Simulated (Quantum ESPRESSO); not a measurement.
# BP: infrared lines

BP, cubic, space group F4̄3m (No. 216); a = 4.530 Å. Zone-centre modes computed with vdW-DF-cx in Quantum ESPRESSO, at the computed lattice constants. Each line is drawn with a width of 12 cm⁻¹, chosen for the plot; the lines are those of transverse modes, and the longitudinal ones of polar modes lie higher.

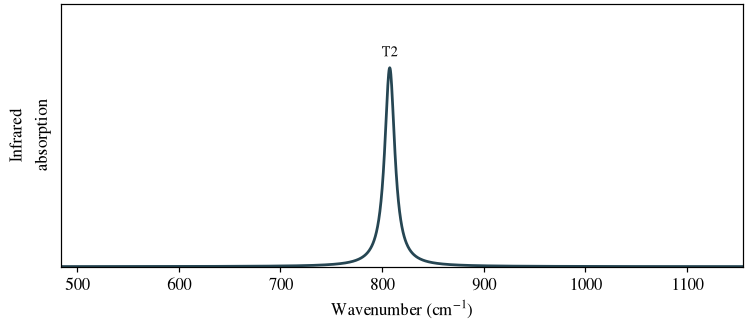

With two atoms in the primitive cell there are 3 optical modes. The two transverse ones lie at 807.5 cm⁻¹; the longitudinal one is lifted by its electric field.

Measured cost of this study's runs, whether or not they are used above (vdW-DF-cx, BP, 2 atoms, k-mesh 12×12×12, cutoff 40 Ry), on shared hosts:

| program | run | hardware | wall time |
| --- | --- | --- | --- |
| Quantum ESPRESSO's pw.x | SCF | 4 MPI ranks of Arm Neoverse N1 | 37 s |
| Quantum ESPRESSO's ph.x | phonons by linear response | 4 MPI ranks of Arm Neoverse N1 | 1.7 min |
| Quantum ESPRESSO's dynmat.x | zone-centre modes, IR and Raman | 1 thread of Arm Neoverse N1 | 0.49 s |

Each time is that of one step. Some steps read the files of earlier runs, which need not all be listed here.

[This study's Quantum ESPRESSO runs used version 7.5.]
